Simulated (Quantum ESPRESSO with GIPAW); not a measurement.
# MgF₂: which site gives which ¹⁹F line

MgF₂ in the monoclinic space group C2/m. Shieldings were computed by the GIPAW method with PBEsol in Quantum ESPRESSO, after the atoms had been relaxed in the given cell. A straight line, fitted to 13 measured shifts of other solids with a scatter of 7.0 ppm, turns shielding into shift; the zero is CFCl₃. The spectrum is drawn from the tensors for spinning at 30 kHz in 9.4 T, with lines 2.0 ppm wide; couplings between nuclei are left out.

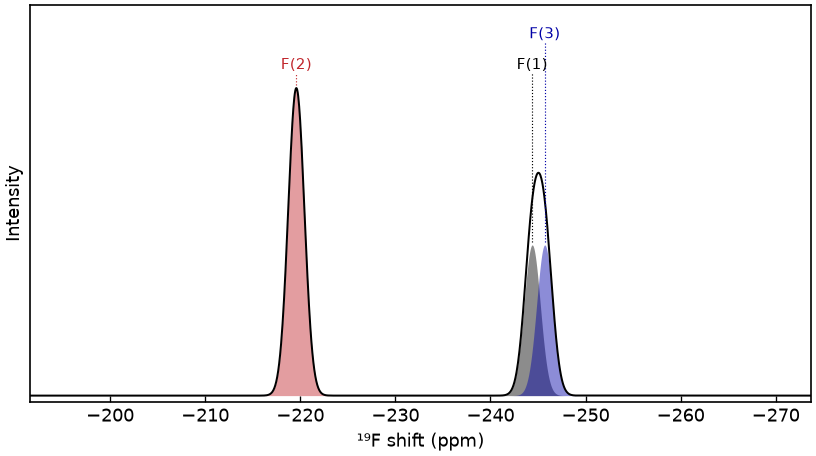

| site | neighbours | atoms in the computed cell | shift (ppm) |
| --- | --- | --- | --- |
| F(2) | three Mg at 2.00 to 2.01 Å | 2 | −219.6 |
| F(1) | two Mg at 1.88 Å | 1 | −244.4 |
| F(3) | two Mg at 1.89 Å | 1 | −245.7 |

Each line's area counts the atoms of its site, here 2 : 1 : 1 from left to right. The scale runs to the left, so the line farthest to the right belongs to the most shielded site, F(3). F(1) and F(3) lie 1.3 ppm apart, less than the width of the lines, and run into one. Spinning sidebands, none over 1 % of the strongest line, lie outside the window. This is not the usual form of MgF₂, which has the space group P4₂/mnm.

Measured cost of this study's runs, whether or not they are used above (PBEsol, MgF2, 6 atoms, k-mesh 5×5×4, cutoff 65 Ry), all on 4 MPI ranks of Arm Neoverse V2, shared host:

| program | run | wall time |
| --- | --- | --- |
| Quantum ESPRESSO's pw.x | SCF | 37 s |
| Quantum ESPRESSO's gipaw.x | NMR shieldings | 15 min |

Each time is that of one step. Some steps read the files of earlier runs, which need not all be listed here.

[This study's Quantum ESPRESSO runs used a patched development version (8.0dev).]
